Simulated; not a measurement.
# Energy along a hop: V_Li in Li₅SbO₅

A Li vacancy in Li₅SbO₅ (C2/m), in a supercell of 176 atoms with charge −1. A path for a Li atom between two relaxed sites was found by the nudged elastic band method with three images, the highest of which climbs to the saddle (PBEsol). Points are images; the line only guides the eye.

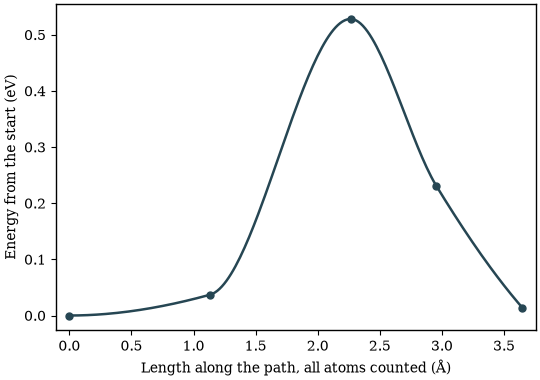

The barrier is 0.53 eV, the same both ways to within 0.01 eV. At the highest image the moving Li atom is 1.81 Å from its nearest neighbour, an O atom, against 1.98 Å at the start. With an assumed attempt frequency of 10¹³ per second, that means about 4.8 × 10⁷ hops per second at 500 K. No image-charge correction is applied; it largely cancels along a path at fixed charge. The host's structure is taken as given; whether Li₅SbO₅ has it at room conditions isn't tested.

Unless a measurement is named, the values are calculated.

Measured cost: 37 s on 1 × NVIDIA GB200 (shared by up to 2 runs) with 32 threads of Arm Neoverse V2, shared host (nudged elastic band, PBEsol, Li79Sb16O80, 175 atoms, charge -1, k-mesh 1×1×1, cutoff 420 eV).
